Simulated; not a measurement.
# Collinear magnetic orders of EuGe3Rh, part 2 of 2

Does EuGe3Rh prefer parallel or opposed moments?

Plane-wave spin-polarised DFT; first run at PBEsol with U = 7.8 eV on Eu f; each input names its own settings.

So far. Step 2 (Run 1 (ferro +)): The run ends ferromagnetic, with moments up to 6.92 μB. Step 3 (Start 2: antiferro q=(0,0,1/2) +−): The run ends antiferromagnetic, with moments up to 6.92 μB, 0.407 meV an atom below the first run in free energy.

**4. Order 3, typed as antiferro q=(1/2,1/2,1/2) +−**

Level of this step: PBEsol with U = 7.8 eV on Eu f; plane-wave spin-polarised DFT, collinear, default PAW files, self-consistent single point.

A self-consistent run from these starting moments shows which magnetic state they lead to.

This order needs a doubled cell of 10 atoms.

This run holds the same structure in another cell (a 5.922 → 11.845 Å, b 5.922 → 10.070 Å, c 11.845 → 4.410 Å, α 136.3 → 90.0°, β 136.3 → 68.1°, γ 63.5 → 31.8°).

Input file input.yaml:

```yaml
crystal:
  lattice:
    - [-4.40983394, 4.40983394, 10.07000382]
    - [0.0, 0.0, 10.07000382]
    - [0.0, 4.40983394, 0.0]
  atoms:
    - { symbol: Eu, position: [0.0, 0.00195683, 0.0], spin: 7.0 }
    - { symbol: Eu, position: [0.5, 0.00195683, 0.0], spin: -7.0 }
    - { symbol: Ge, position: [0.5, 0.74426867, 0.5] }
    - { symbol: Ge, position: [0.0, 0.74426867, 0.5] }
    - { symbol: Ge, position: [0.0, 0.24426867, 0.5] }
    - { symbol: Ge, position: [0.5, 0.24426867, 0.5] }
    - { symbol: Ge, position: [0.0, 0.58653914, 0.0] }
    - { symbol: Ge, position: [0.5, 0.58653914, 0.0] }
    - { symbol: Rh, position: [0.0, 0.3487667, 0.0] }
    - { symbol: Rh, position: [0.5, 0.3487667, 0.0] }
magnetization:
  spin_polarized: true
kpoints:
  mp_grid: { grid: [7, 14, 14] }
hamiltonian:
  xc: pbesol
  hubbard:
    sites: [{ species: Eu, l: f, u_eff: 7.8 }]
    projectors: ortho-atomic
scf:
  occupations: { method: fermi_dirac, width: 0.1 }
  lower_state_search: "off"
checkpoint:
  write: ground.run
  compress: false
  write_wavefunctions: false
  write_every: 100000
```

On the command line:

```
dft run input.yaml --threads 4 --pin off --max-ram 8192MiB --backend cpu --events-out ev --progress --plain --runs-dir out
```

Numbers of over 12 decimals in the logs are rounded to 6 here.

Log:

```text
[...]
Free energy (F): -55533.292509 eV
[...]
Internal energy: -55533.177099 eV  (E = F + TS)
E sigma→0 (E₀):  -55533.234804 eV
Entropy (-TS):   -0.115410 eV (-11.541 meV/atom)
Fermi energy:    13.114181 eV
[...]
Occupation matrices written to <dir>
[key lines of the parts left out:]
SCF converged after 16 iterations
Magnetization: 0.0000 μB (76.0000 up, 76.0000 down)
```

It took 3.1 min on 4 threads of Arm Neoverse V1, shared host; peak memory 3.8 GiB; 12 min of CPU time.

Site moment by atom:

```
atom  site moment (μB)
 Eu1              6.92
 Eu2             -6.92
 Ge3             -0.01
 Ge4              0.01
 Ge5             -0.01
 Ge6              0.01
 Ge7              0.00
 Ge8              0.00
 Rh9              0.00
Rh10              0.00
```

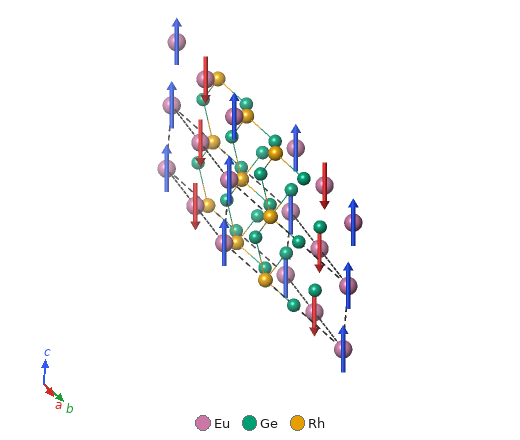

Site moment as arrows, the longest 6.92 μB. Up and down stand for the sign. Arrows give size and sign along the axis of quantisation, drawn up and down the page. The two directions have two colours. 1×1×2 cells are drawn. Some periodic images of atoms are drawn too.

The run ends antiferromagnetic, with moments up to 6.92 μB, 0.462 meV an atom below the first run in free energy.

**5. Start 4: antiferro q=(0,1/2,0) +−**

This order needs a doubled cell of 10 atoms.

This run holds the same structure in another cell (a 11.845 → 5.922 Å, b 10.070 → 11.845 Å, c 4.410 → 5.922 Å, α 90.0 → 136.3°, β 68.1 → 136.3°, γ 31.8 → 63.5°).

input.yaml, the sections that differ from step 4:

```yaml
crystal:
  lattice:
    - [-2.20491697, 2.20491697, 5.03500191]
    - [4.40983394, -4.40983394, 10.07000382]
    - [2.20491697, 2.20491697, -5.03500191]
  atoms:
    - { symbol: Eu, position: [0.00195683, 0.000978415, 0.0], spin: 7.0 }
    - { symbol: Eu, position: [0.00195683, 0.500978415, 0.0], spin: -7.0 }
    - { symbol: Ge, position: [0.24426867, 0.372134335, 0.5] }
    - { symbol: Ge, position: [0.24426867, 0.872134335, 0.5] }
    - { symbol: Ge, position: [0.74426867, 0.122134335, 0.5] }
    - { symbol: Ge, position: [0.74426867, 0.622134335, 0.5] }
    - { symbol: Ge, position: [0.58653914, 0.29326957, 0.0] }
    - { symbol: Ge, position: [0.58653914, 0.79326957, 0.0] }
    - { symbol: Rh, position: [0.3487667, 0.17438335, 0.0] }
    - { symbol: Rh, position: [0.3487667, 0.67438335, 0.0] }
kpoints:
  mp_grid: { grid: [14, 7, 14] }
# magnetization, hamiltonian, scf, checkpoint: as in step 4
```

Log:

```text
Engine: dft, aarch64-unknown-linux-gnu
Pseudopotentials: kind: paw
Pseudopotential: Eu, paw, valence charge 17, recommended cutoff 420 eV (normal), Eu.paw
Pseudopotential: Ge, paw, valence charge 14, recommended cutoff 420 eV (normal), Ge.paw
Pseudopotential: Rh, paw, valence charge 17, recommended cutoff 420 eV (normal), Rh.paw
Functional definition: PBEsol
  exchange = pbesol_x
  correlation = pbesol_c
Crystal: 10 atoms, lattice volume = 195.828 Å³
Basis set: ecut = 420 eV, 3837 PW (Γ)
[...]
SCF iter   9: F=—  HF=-55533.167439 eV  |F-HF|=—  |Δ(HF+E_count)|=   1.24e-1  Δρ=1.03e-3 (↑1.03e-3 ↓1.03e-3)  dr2=4.07e-4  dr2_m=1.82e-3  M=0.000 μB ∫|m|=14.314 μB  β_m=0.30  ethr=2.17e-7  ⟨swp⟩=4.0  Hψ=96543  notcnv=0  defer=4
Mixer restart at iter 9: flushing history
spin-set hold released at iteration 9 (settled: charge residual and site-moment steps within their bounds): the magnetisation degrees of freedom join the quasi-Newton model from the next iteration; the mixer history was flushed
Error: SIGTERM received: cancelled by the caller after 9 completed SCF iterations
```

Run time: 6.5 min. Hardware: 4 threads; peak memory 7.6 GiB.

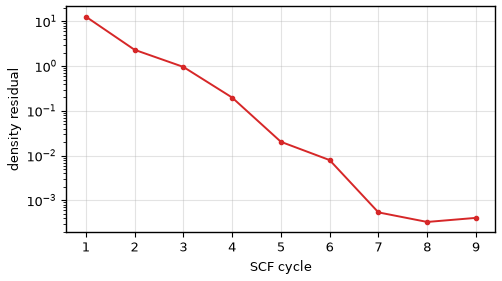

Residual by cycle in this run.

The run was cut off at its time limit.

After 9 cycles the residual stands at 4.1e-4.

The program's message: “Error: SIGTERM received: cancelled by the caller after 9 completed SCF iterations”

**6. Energies of the orders**

Lowest of the starts tried; no proof of the ground state. Ranking, by row:

```
                 typed order        final state  order kept  energy over the lowest (meV an atom)  energy (meV a magnetic atom)  largest moment (μB)  net moment (μB a cell)  atoms
antiferro q=(1/2,1/2,1/2) +-  antiferromagnetic         yes                                     0                             0                6.923                       0     10
    antiferro q=(0,0,1/2) +-  antiferromagnetic         yes                                 0.055                         0.274                6.925                       0     10
                     ferro +      ferromagnetic         yes                                 0.462                          2.31                6.918                   7.005      5
```

**7. Summary of results**

| Quantity | Value |
| --- | --- |
| lowest state found | antiferromagnetic (typed antiferro q=(1/2,1/2,1/2) +−) |
| largest site moment in that state | 6.92 μB |
| net moment a cell in that state | 0 μB |
| next state | antiferromagnetic, 0.274 meV a magnetic atom higher |

What this shows: Of the runs that finished, the antiferromagnetic state from the start «antiferro q=(1/2,1/2,1/2) +−» lies lowest, with moments up to 6.92 μB, 0.27 meV a magnetic atom below the next, another antiferromagnetic state. The two lowest states lie so close that the mesh, the functional or spin–orbit coupling could swap them. The moments on Eu change by no more than 1 % between the orders, so they keep their size. Not in the ranking, since the run did not finish: «antiferro q=(0,1/2,0) +−».

Caveats: Only free energies at a smearing of 0.1 eV are compared; with states at the Fermi level the differences shift at zero width. Only 3 distinct collinear end states were compared; further patterns, canted and longer-period orders are not in the ranking. The cell is a computed entry of a database, at its computed volume; whether it is the phase that this substance takes at low temperature was not checked, so the results belong to this structure alone. The program's own search for lower states was off in the run that this rests on. The 4f shell is half filled, so it carries no orbital moment to first order.

[Logs and program files are shortened in this print: banners, set-up blocks, solver, clock and traceback lines can be left out without a mark of their own.]

[Logs are printed without paths, hosts, clocks, repeated set-up lines and the standing remarks that a program may print on its own settings, such as how far it seeks lower states.]

[Hosts, paths, dates, database ids (printed as entryN), source tags and the programs' standing remarks are cut or masked in the printed files.]

[Where a cell is said to come from a database of computed structures, the database is the Materials Project.]
